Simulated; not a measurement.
**Mg_Ga (−1) in a 72-atom cell of GaN (P6_3mc)**

Wanted: the geometry of Mg_Ga at charge −1 in GaN (P6_3mc), and the states that it brings. We take a cell of 72 host atoms with 1 Ga taken out and 1 Mg put in.

Method: plane-wave PAW DFT, r2SCAN; relaxation and single points of a defect supercell at fixed charge in a uniform background.

### Step 1. Set-up

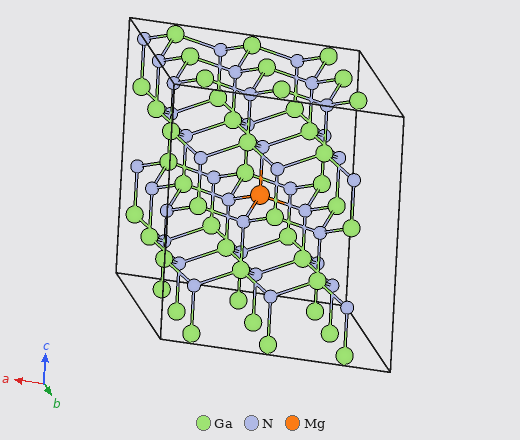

The starting structure, seen from a free direction (gallium green, nitrogen light blue, magnesium orange). Some periodic images of atoms are drawn too.

The cell holds 72 atoms: 35 Ga, 36 N and 1 Mg. Its edges and angles: a = 9.550 Å, b = 9.550 Å, c = 10.368 Å, α = 90.0°, β = 90.0°, γ = 120.0°. It derives from GaN (space group P6_3mc). Nearest the centre at fractional (0.444, 0.556, 0.500): Mg34 at 0.00 Å, N11 at 1.95 Å, N43 at 1.95 Å, N35 at 1.95 Å, N40 at 1.95 Å, Ga9 at 3.18 Å, Ga13 at 3.18 Å, Ga41 at 3.18 Å. The cell carries charge −1.

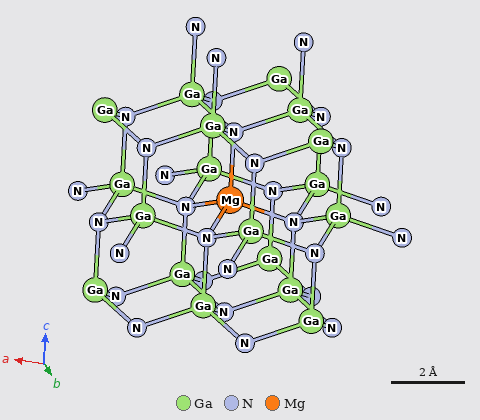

The atoms within 5 Å of the centre.

As a file:

```xyz
72
Lattice="9.5498 0.0000 0.0000 -4.7749 8.2704 0.0000 0.0000 0.0000 10.3677" Properties=species:S:1:pos:R:3 pbc="T T T"
Ga    1.5916    0.9189    2.5873
Ga    0.0000    1.8379    5.1792
N     1.5916    0.9189    4.5405
N     0.0000    1.8379    1.9486
Ga    1.5916    0.9189    7.7711
Ga    0.0000    1.8379   10.3630
N     1.5916    0.9189    9.7243
N     0.0000    1.8379    7.1324
Ga    0.0000    3.6757    2.5873
Ga   -1.5916    4.5947    5.1792
N     0.0000    3.6757    4.5405
N    -1.5916    4.5947    1.9486
Ga    0.0000    3.6757    7.7711
Ga   -1.5916    4.5947   10.3630
N     0.0000    3.6757    9.7243
N    -1.5916    4.5947    7.1324
Ga   -1.5916    6.4325    2.5873
Ga   -3.1833    7.3515    5.1792
N    -1.5916    6.4325    4.5405
N    -3.1833    7.3515    1.9486
Ga   -1.5916    6.4325    7.7711
Ga   -3.1833    7.3515   10.3630
N    -1.5916    6.4325    9.7243
N    -3.1833    7.3515    7.1324
Ga    4.7749    0.9189    2.5873
Ga    3.1833    1.8379    5.1792
N     4.7749    0.9189    4.5405
N     3.1833    1.8379    1.9486
Ga    4.7749    0.9189    7.7711
Ga    3.1833    1.8379   10.3630
N     4.7749    0.9189    9.7243
N     3.1833    1.8379    7.1324
Ga    3.1833    3.6757    2.5873
Mg    1.5916    4.5947    5.1792
N     3.1833    3.6757    4.5405
N     1.5916    4.5947    1.9486
Ga    3.1833    3.6757    7.7711
Ga    1.5916    4.5947   10.3630
N     3.1833    3.6757    9.7243
N     1.5916    4.5947    7.1324
Ga    1.5916    6.4325    2.5873
Ga    0.0000    7.3515    5.1792
N     1.5916    6.4325    4.5405
N     0.0000    7.3515    1.9486
Ga    1.5916    6.4325    7.7711
Ga    0.0000    7.3515   10.3630
N     1.5916    6.4325    9.7243
N     0.0000    7.3515    7.1324
Ga    7.9582    0.9189    2.5873
Ga    6.3665    1.8379    5.1792
N     7.9582    0.9189    4.5405
N     6.3665    1.8379    1.9486
Ga    7.9582    0.9189    7.7711
Ga    6.3665    1.8379   10.3630
N     7.9582    0.9189    9.7243
N     6.3665    1.8379    7.1324
Ga    6.3665    3.6757    2.5873
Ga    4.7749    4.5947    5.1792
N     6.3665    3.6757    4.5405
N     4.7749    4.5947    1.9486
Ga    6.3665    3.6757    7.7711
Ga    4.7749    4.5947   10.3630
N     6.3665    3.6757    9.7243
N     4.7749    4.5947    7.1324
Ga    4.7749    6.4325    2.5873
Ga    3.1833    7.3515    5.1792
N     4.7749    6.4325    4.5405
N     3.1833    7.3515    1.9486
Ga    4.7749    6.4325    7.7711
Ga    3.1833    7.3515   10.3630
N     4.7749    6.4325    9.7243
N     3.1833    7.3515    7.1324
```

Known beforehand: the electronic dielectric constant, (5.83, 5.83, 6.02), and the static one, (10.10, 10.10, 11.19), computed on the host (DFPT, PBEsol, on the r2SCAN cell), and a cell off the functional's own equilibrium shifts the ionic part.

The cell's shortest repeat is 9.5 Å.

### Step 2. Geometry, r2SCAN

Each atom starts 0.05 Å or so off its site in a random direction: a symmetric start keeps its symmetry, and would miss off-centre moves and Jahn–Teller distortions. Forces are taken at one point at (¼, ¼, ¼). The cell holds 1 electron more than the neutral one, with a uniform background that keeps it neutral on the whole.

The input, qm1.relax/input.yaml:

```yaml
crystal:
  lattice:
    - [9.54981763, 0.0, 0.0]
    - [-4.77490882, 8.27038467, 0.0]
    - [0.0, 0.0, 10.36766323]
  atoms:
    - { symbol: Ga, position: [0.22222222, 0.11111111, 0.24955312] }
    - { symbol: Ga, position: [0.11111111, 0.22222222, 0.49955312] }
    - { symbol: "N", position: [0.22222222, 0.11111111, 0.43794688] }
    - { symbol: "N", position: [0.11111111, 0.22222222, 0.18794688] }
    - { symbol: Ga, position: [0.22222222, 0.11111111, 0.74955312] }
    - { symbol: Ga, position: [0.11111111, 0.22222222, 0.99955312] }
    - { symbol: "N", position: [0.22222222, 0.11111111, 0.93794688] }
    - { symbol: "N", position: [0.11111111, 0.22222222, 0.68794688] }
    - { symbol: Ga, position: [0.22222222, 0.44444444, 0.24955312] }
    - { symbol: Ga, position: [0.11111111, 0.55555556, 0.49955312] }
    - { symbol: "N", position: [0.22222222, 0.44444444, 0.43794688] }
    - { symbol: "N", position: [0.11111111, 0.55555556, 0.18794688] }
    - { symbol: Ga, position: [0.22222222, 0.44444444, 0.74955312] }
    - { symbol: Ga, position: [0.11111111, 0.55555556, 0.99955312] }
    - { symbol: "N", position: [0.22222222, 0.44444444, 0.93794688] }
    - { symbol: "N", position: [0.11111111, 0.55555556, 0.68794688] }
    - { symbol: Ga, position: [0.22222222, 0.77777778, 0.24955312] }
    - { symbol: Ga, position: [0.11111111, 0.88888889, 0.49955312] }
    - { symbol: "N", position: [0.22222222, 0.77777778, 0.43794688] }
    - { symbol: "N", position: [0.11111111, 0.88888889, 0.18794688] }
    - { symbol: Ga, position: [0.22222222, 0.77777778, 0.74955312] }
    - { symbol: Ga, position: [0.11111111, 0.88888889, 0.99955312] }
    - { symbol: "N", position: [0.22222222, 0.77777778, 0.93794688] }
    - { symbol: "N", position: [0.11111111, 0.88888889, 0.68794688] }
    - { symbol: Ga, position: [0.55555556, 0.11111111, 0.24955312] }
    - { symbol: Ga, position: [0.44444444, 0.22222222, 0.49955312] }
    - { symbol: "N", position: [0.55555556, 0.11111111, 0.43794688] }
    - { symbol: "N", position: [0.44444444, 0.22222222, 0.18794688] }
    - { symbol: Ga, position: [0.55555556, 0.11111111, 0.74955312] }
    - { symbol: Ga, position: [0.44444444, 0.22222222, 0.99955312] }
    - { symbol: "N", position: [0.55555556, 0.11111111, 0.93794688] }
    - { symbol: "N", position: [0.44444444, 0.22222222, 0.68794688] }
    - { symbol: Ga, position: [0.55555556, 0.44444444, 0.24955312] }
    - { symbol: Mg, position: [0.44444444, 0.55555556, 0.49955312] }
    - { symbol: "N", position: [0.55555556, 0.44444444, 0.43794688] }
    - { symbol: "N", position: [0.44444444, 0.55555556, 0.18794688] }
    - { symbol: Ga, position: [0.55555556, 0.44444444, 0.74955312] }
    - { symbol: Ga, position: [0.44444444, 0.55555556, 0.99955312] }
    - { symbol: "N", position: [0.55555556, 0.44444444, 0.93794688] }
    - { symbol: "N", position: [0.44444444, 0.55555556, 0.68794688] }
    - { symbol: Ga, position: [0.55555556, 0.77777778, 0.24955312] }
    - { symbol: Ga, position: [0.44444444, 0.88888889, 0.49955312] }
    - { symbol: "N", position: [0.55555556, 0.77777778, 0.43794688] }
    - { symbol: "N", position: [0.44444444, 0.88888889, 0.18794688] }
    - { symbol: Ga, position: [0.55555556, 0.77777778, 0.74955312] }
    - { symbol: Ga, position: [0.44444444, 0.88888889, 0.99955312] }
    - { symbol: "N", position: [0.55555556, 0.77777778, 0.93794688] }
    - { symbol: "N", position: [0.44444444, 0.88888889, 0.68794688] }
    - { symbol: Ga, position: [0.88888889, 0.11111111, 0.24955312] }
    - { symbol: Ga, position: [0.77777778, 0.22222222, 0.49955312] }
    - { symbol: "N", position: [0.88888889, 0.11111111, 0.43794688] }
    - { symbol: "N", position: [0.77777778, 0.22222222, 0.18794688] }
    - { symbol: Ga, position: [0.88888889, 0.11111111, 0.74955312] }
    - { symbol: Ga, position: [0.77777778, 0.22222222, 0.99955312] }
    - { symbol: "N", position: [0.88888889, 0.11111111, 0.93794688] }
    - { symbol: "N", position: [0.77777778, 0.22222222, 0.68794688] }
    - { symbol: Ga, position: [0.88888889, 0.44444444, 0.24955312] }
    - { symbol: Ga, position: [0.77777778, 0.55555556, 0.49955312] }
    - { symbol: "N", position: [0.88888889, 0.44444444, 0.43794688] }
    - { symbol: "N", position: [0.77777778, 0.55555556, 0.18794688] }
    - { symbol: Ga, position: [0.88888889, 0.44444444, 0.74955312] }
    - { symbol: Ga, position: [0.77777778, 0.55555556, 0.99955312] }
    - { symbol: "N", position: [0.88888889, 0.44444444, 0.93794688] }
    - { symbol: "N", position: [0.77777778, 0.55555556, 0.68794688] }
    - { symbol: Ga, position: [0.88888889, 0.77777778, 0.24955312] }
    - { symbol: Ga, position: [0.77777778, 0.88888889, 0.49955312] }
    - { symbol: "N", position: [0.88888889, 0.77777778, 0.43794688] }
    - { symbol: "N", position: [0.77777778, 0.88888889, 0.18794688] }
    - { symbol: Ga, position: [0.88888889, 0.77777778, 0.74955312] }
    - { symbol: Ga, position: [0.77777778, 0.88888889, 0.99955312] }
    - { symbol: "N", position: [0.88888889, 0.77777778, 0.93794688] }
    - { symbol: "N", position: [0.77777778, 0.88888889, 0.68794688] }
  host:
    repeats: [3, 3, 2]
    atoms:
      - { symbol: Ga, position: [0.66666667, 0.33333333, 0.49910624] }
      - { symbol: Ga, position: [0.33333333, 0.66666667, 0.99910624] }
      - { symbol: "N", position: [0.66666667, 0.33333333, 0.87589376] }
      - { symbol: "N", position: [0.33333333, 0.66666667, 0.37589376] }
total_charge: -1
basis:
  ecutwfc: 500
  xc_grid: 2
hamiltonian:
  xc: r2scan
  pseudopotentials: { kind: paw, paw: { folder: soft_1 } }
kpoints:
  mp_grid: { grid: [1, 1, 1], shift: [0.25, 0.25, 0.25] }
scf:
  occupations: { method: fixed }
  max_iter: 60
output:
  forces: true
  charged_corrections:
    epsilon: [5.83, 5.83, 6.02]
    static_epsilon: [10.1, 10.1, 11.19]
    defect_position: [0.444444, 0.555556, 0.499553]
relax:
  f_tol: 0.02
  max_steps: 80
  random_displacement: { amplitude: 0.05, seed: 2150 }
checkpoint:
  write: "../qm1.relax.run"
  compress: false
  write_wavefunctions: true
  write_every: 100000
```

On the command line:

```console
$ dft run input.yaml --threads 8 --pin off --max-ram 15073MiB --backend cpu --events-out ev --progress --plain --runs-dir out
```

Numbers of over 12 decimals in the logs are rounded to 6 here.

What it wrote:

```text
[... repeated set-up lines and file paths are left out, and long positions are rounded to six places ...]
Engine: dft, aarch64-unknown-linux-gnu
Pseudopotentials: kind: paw
Pseudopotential: Ga, paw, valence charge 13, recommended cutoff 500 eV (meta_gga), soft_1/Ga.paw
Pseudopotential: N, paw, valence charge 5, recommended cutoff 500 eV (meta_gga), soft_1/N.paw
Pseudopotential: Mg, paw, valence charge 10, recommended cutoff 500 eV (meta_gga), soft_1/Mg.paw
Functional definition: r2SCAN
  parameter k0 = 0.174
  parameter k1 = 0.065
  parameter a1 = 4.9479
  exchange = r2scan_x(k0 = k0, k1 = k1, a1 = a1)
  correlation = r2scan_c
Crystal: 72 atoms, lattice volume = 818.845 Å³
Basis set: ecut = 500 eV, 20899 PW (Γ), exchange–correlation on 144×144×160 points (8 copies of the dense FFT grid, shifted against one another)
Bands: 395, of which v1, the nominal top of the filled ones, is band 323 counted from 1 (322 counted from 0)
Symmetry: 1 space group operations
k-points: 1
Non-local potential: Ga, projectors of the file, l = 0: 2, l = 1: 2, l = 2: 3, l = 3: 1
Non-local potential: N, projectors of the file, l = 0: 2, l = 1: 2, l = 2: 1
Non-local potential: Mg, projectors of the file, l = 0: 3, l = 1: 2, l = 2: 1
PAW form: soft (Blöchl's): semilocal exchange-correlation on the pseudo side does not see the compensation charge
PAW frozen core: Ga, regenerated for the run's functional (the file was generated under x = pbe(κ = 0.804, μ = 0.219515), c = pbe(β = 0.066725))
PAW frozen core: N, regenerated for the run's functional (the file was generated under x = pbe(κ = 0.804, μ = 0.219515), c = pbe(β = 0.066725))
PAW frozen core: Mg, regenerated for the run's functional (the file was generated under x = pbe(κ = 0.804, μ = 0.219515), c = pbe(β = 0.066725))
PAW one-centre angular grid: Ga, 590 points (default); XC on 160 Gauss nodes
PAW one-centre angular grid: N, 302 points (default); XC on 160 Gauss nodes
PAW one-centre angular grid: Mg, 302 points (default); XC on 224 Gauss nodes
Initial density: superposition of atomic densities (chi_scale 0.1, normalization cell, long waves kept (reshape's long-wave potential 0.08 eV rms))
Initial wavefunctions: pseudopotential atomic-orbital guess
Functional: x = r2scan, c = r2scan; τ floored in thin density (d = 2e-4 eV/Å³)
SCF iter   1: F=—  HF=-148491.327477 eV  |F-HF|=—  |Δ(HF+E_count)|=         —  Δρ=1.12e-1  dr2=8.87e1  dr2_τ=1.05e1  ethr=3.10e-3  ⟨swp⟩=4.0  Hψ=1045  notcnv=0  defer=68
preconditioner: auto → Resta (q_TF=auto, 2.623 Å⁻¹)  ε∞=4.4  [insulator: Δε(μ)=4.427 eV  Ē_g=17.724 eV  n_scr=236 (ndim 8)  ℏωp=32.8 eV  f_vac=0.000  ε∞_Penn≈4.4]
SCF iter   2: F=—  HF=-148473.844421 eV  |F-HF|=—  |Δ(HF+E_count)|=    1.75e1  Δρ=5.03e-2  dr2=1.21e1  dr2_τ=1.36e0  ethr=3.10e-3  ⟨swp⟩=3.0  Hψ=760  notcnv=0  defer=69
SCF iter   3: F=—  HF=-148475.461500 eV  |F-HF|=—  |Δ(HF+E_count)|=    1.62e0  Δρ=1.77e-2  dr2=1.98e0  dr2_τ=1.34e-1  ethr=1.87e-3  ⟨swp⟩=2.0  Hψ=334  notcnv=0  defer=67
SCF iter   4: F=—  HF=-148475.426161 eV  |F-HF|=—  |Δ(HF+E_count)|=   3.53e-2  Δρ=3.15e-3  dr2=7.39e-2  dr2_τ=4.64e-3  ethr=3.06e-4  ⟨swp⟩=2.0  Hψ=438  notcnv=0  defer=69
SCF iter   5: F=—  HF=-148475.457313 eV  |F-HF|=—  |Δ(HF+E_count)|=   3.12e-2  Δρ=2.47e-3  dr2=2.59e-2  dr2_τ=7.53e-4  ethr=1.14e-5  ⟨swp⟩=2.0  Hψ=751  notcnv=0  defer=70
SCF iter   6: F=—  HF=-148475.441874 eV  |F-HF|=—  |Δ(HF+E_count)|=   1.54e-2  Δρ=3.50e-4  dr2=1.22e-3  dr2_τ=5.62e-5  ethr=4.01e-6  ⟨swp⟩=2.0  Hψ=650  notcnv=0  defer=70
SCF iter   7: F=—  HF=-148475.442528 eV  |F-HF|=—  |Δ(HF+E_count)|=   6.54e-4  Δρ=1.45e-4  dr2=1.71e-4  dr2_τ=2.37e-5  ethr=1.89e-7  ⟨swp⟩=2.0  Hψ=640  notcnv=0  defer=68
SCF iter   8: F=—  HF=-148475.442539 eV  |F-HF|=—  |Δ(HF+E_count)|=   1.09e-5  Δρ=5.57e-5  dr2=2.49e-5  dr2_τ=2.17e-6  ethr=2.64e-8  ⟨swp⟩=2.0  Hψ=645  notcnv=0  defer=69
SCF iter   9: F=-148475.442542 eV  HF=-148475.442543 eV  |F-HF|=1.18e-6  |Δ(HF+E_count)|=   4.21e-6  Δρ=1.90e-5  dr2=2.88e-6  dr2_τ=3.05e-7  ethr=1.55e-9  ⟨swp⟩=4.0  Hψ=1077  notcnv=0
SCF 1 converged in 9 iterations: F = -148475.442542 eV  dr2 = 2.88e-6
  greatest PAW one-centre occupation: 1.000 electrons in one spin orbital (limit 2), on the Mg atom at site 33 (counted from 0), in its partial waves of l = 0
relax step   1: F+E_penalty+E_count = -148475.44254206 eV  Δ(F+E_penalty+E_count) = +0.000e0 eV  max|allowed force component| = 1.822e0 eV/Å  Δτ_max = 0.0000 Å  (9 SCF iters, dr2 threshold 1.00e-5 eV, accepted)
[...]
relax step   2: F+E_penalty+E_count = -148476.75517003 eV  Δ(F+E_penalty+E_count) = -1.313e0 eV  max|allowed force component| = 8.873e-1 eV/Å  Δτ_max = 0.0533 Å  (6 SCF iters, dr2 threshold 1.00e-4 eV, accepted)
relax step   3: F+E_penalty+E_count = -148477.03640074 eV  Δ(F+E_penalty+E_count) = -2.812e-1 eV  max|allowed force component| = 8.877e-1 eV/Å  Δτ_max = 0.1299 Å  (6 SCF iters, dr2 threshold 4.92e-5 eV, accepted)
relax step   4: F+E_penalty+E_count = -148477.17897950 eV  Δ(F+E_penalty+E_count) = -1.426e-1 eV  max|allowed force component| = 9.968e-2 eV/Å  Δτ_max = 0.1483 Å  (5 SCF iters, dr2 threshold 1.00e-4 eV, accepted)
relax step   5: F+E_penalty+E_count = -148477.18092116 eV  Δ(F+E_penalty+E_count) = -1.942e-3 eV  max|allowed force component| = 2.612e-2 eV/Å  Δτ_max = 0.0151 Å  (6 SCF iters, dr2 threshold 6.21e-7 eV, accepted)
relax step   6: F+E_penalty+E_count = -148477.18069421 eV  Δ(F+E_penalty+E_count) = +2.269e-4 eV  max|allowed force component| = 1.736e-2 eV/Å  Δτ_max = 0.0046 Å  (6 SCF iters, rejected (line search))
[...]
relax step   7: F+E_penalty+E_count = -148477.18101631 eV  Δ(F+E_penalty+E_count) = -9.515e-5 eV  max|allowed force component| = 7.913e-3 eV/Å  Δτ_max = 0.0023 Å  (6 SCF iters, accepted)
NSCF: frozen V_eff on 1 k-points
the band table was solved once a step of the walk had ended and its energy, with any forces and stress, was formed, with the checks that follow a solve (1510 applications of the Hamiltonian). They found nothing against the state; [...]
iter 1 solved again at ethr=1.44e-12 eV; its pass at ethr=3.10e-3 eV (dr2=9.29e-9 eV) is discarded
SCF iter   1: F=—  HF=-148477.181016 eV  |F-HF|=—  |Δ(HF+E_count)|=         —  Δρ=1.38e-6  dr2=9.28e-9  dr2_τ=7.02e-10  ethr=1.44e-12  ⟨swp⟩=2.0  Hψ=1412  notcnv=0
SCF iter   2: F=-148477.181016 eV  HF=-148477.181016 eV  |F-HF|=3.73e-9  |Δ(HF+E_count)|=   3.14e-9  Δρ=7.57e-7  dr2=2.73e-9  dr2_τ=1.21e-10  ethr=1.44e-12  ⟨swp⟩=3.0  Hψ=1037  notcnv=0
SCF 8 converged in 2 iterations: F = -148477.181016 eV  dr2 = 2.73e-9
NSCF: frozen V_eff on 1 k-points
the band table was solved once a step of the walk had ended and its energy, with any forces and stress, was formed, with the checks that follow a solve (1126 applications of the Hamiltonian). They found nothing against the state; [...]
SCF converged after 2 iterations
Free energy (F): -148477.181016 eV
Harris-Foulkes:  -148477.181016 eV  (|F-HF|=3.73e-9)
Internal energy: -148477.181016 eV  (E = F + TS)
E sigma→0 (E₀):  -148477.181016 eV
Fermi energy:    9.199942 eV
--- Per-component energies (eV) ---
  E_band       = -865.399409
  E_kinetic    = 8635.308499
  E_local      = -51457.373515  (includes V_loc(G=0)·N_el)
  E_nonlocal   = -1625.006320
  E_hartree    = 32124.598807
  E_xc         = -4152.855894
  E_vxc        = -5040.190988  (∫ρ·V_xc dr)
  E_paw        = -75384.315054  (= ΣΔE_a)
  E_vpaw       = -15902.794980  (= ΣTr[D̂ρ^β])
  E_aug_tail   = 0.000844  (compensation charges beyond the density's cutoff)
  E_vtau       = 275.460185  (kinetic-family band-sum trace: ∫τ·v_τ [+ j·A + Jᵃ·Aᵃ] dr)
  E_ewald      = -56593.590557
  E_core_change = -23.947828  (= ΣΔE_core)
  E_smearing   = -0.000000  (= −TS)
  E_closure    = 0.000000  (closes the sum)
  E_deformation_potential = -18.021150  (in the stress; not in F)
  Σ components = -148477.181016   (vs F -148477.181016, Δ=0.00e0)
--- Forces (eV/Å), atoms counted from 1 ---
  atom   1  Ga    -0.00030613     0.00059514     0.00032188
  atom   2  Ga     0.00065261     0.00070752    -0.00063389
  [... 6 atoms left out ...]
  atom   9  Ga    -0.00024450     0.00038778    -0.00106874
  [... 1 atom left out ...]
  atom  11  N      0.00025430     0.00054794     0.00002750
  [... 1 atom left out ...]
  atom  13  Ga    -0.00223562    -0.00049118     0.00092272
  [... 19 atoms left out ...]
  atom  33  Ga     0.00058043    -0.00010389    -0.00297234
  atom  34  Mg     0.00264371    -0.00180480     0.00807603
  atom  35  N     -0.00239546     0.00071070     0.00020843
  [... 4 atoms left out ...]
  atom  40  N     -0.00143039     0.00125743     0.00576944
  atom  41  Ga    -0.00020862     0.00046220    -0.00107288
  [... 1 atom left out ...]
  atom  43  N     -0.00080952    -0.00256046     0.00008160
  [... 1 atom left out ...]
  atom  45  Ga    -0.00061728     0.00243352     0.00092894
  [... 27 atoms left out ...]
  max |Σ_I F_I| component: 1.19e-2 eV/Å
--- Charged-cell corrections in eV (Makov–Payne, q = -1.000 e, ε = [10.100, 10.100, 11.190]) ---
  F (periodic)     = -148477.181016  (uncorrected; the corrections below are reported, never added to it)
  E_corr1          = +0.209877  (monopole, q²α_M/2ε̄L, of the cell on which ε is isotropic)
  F Makov-Payne    = -148476.971139  (F + E_corr1; no measured alignment; for a localised charge, not one spread in a band: unchecked)
  no potential alignment in this run, which stands beside a crystal: run the host's input off dft write-host-input, and read the two finished runs by dft place-levels (neither reads a slab, a wire or a sheet, whose cell leaves a vacuum)
--- Band table (eV) ---
  k-point 0: bands = ["-65.8122", "-30.9331", "-30.9304", "-30.9267", [... 387 left out ...] "18.5125", "18.5877", "18.7994", "18.8672"]
--- Relaxed structure (7 steps of the walk, 6 accepted, 0 SCFs on fresh bases) ---
  F+E_penalty+E_count = -148477.18101631 eV   max|allowed force component| = 7.913e-3 eV/Å
  atoms:
    - { symbol: Ga, position: [0.223312, 0.111708, 0.250421] }
    - { symbol: Ga, position: [0.111871, 0.224791, 0.499187] }
    [... 6 atoms left out ...]
    - { symbol: Ga, position: [0.222195, 0.444369, 0.251453] }
    [... 1 atom left out ...]
    - { symbol: N, position: [0.213463, 0.440667, 0.435624] }
    [... 1 atom left out ...]
    - { symbol: Ga, position: [0.225178, 0.445826, 0.750408] }
    [... 19 atoms left out ...]
    - { symbol: Ga, position: [0.557052, 0.444234, 0.251393] }
    - { symbol: Mg, position: [0.445164, 0.556203, 0.498965] }
    - { symbol: N, position: [0.560795, 0.440534, 0.435682] }
    [... 4 atoms left out ...]
    - { symbol: N, position: [0.445453, 0.555834, 0.695990] }
    - { symbol: Ga, position: [0.556923, 0.779096, 0.251462] }
    [... 1 atom left out ...]
    - { symbol: N, position: [0.560669, 0.787899, 0.435627] }
    [... 1 atom left out ...]
    - { symbol: Ga, position: [0.555479, 0.776131, 0.750404] }
    [... 27 atoms left out ...]
```

Wall time 2.2 min (8 threads of Arm Neoverse V1, shared host); peak memory 2.8 GiB; 16 min of CPU time.

[end of part 1 of 2]

[Logs are printed without paths, hosts, clocks, repeated set-up lines and the standing remarks that a program may print on its own settings, such as how far it seeks lower states.]

[Hosts, paths, dates, database ids (printed as entryN), source tags and the programs' standing remarks are cut or masked in the printed files.]

[A defect's name tells the site on which it was built; relaxed atoms can leave that site.]

[For some hosts the program warned that the k-mesh of the response run may be too coarse for force constants and the static dielectric constant; such warnings are not shown here.]
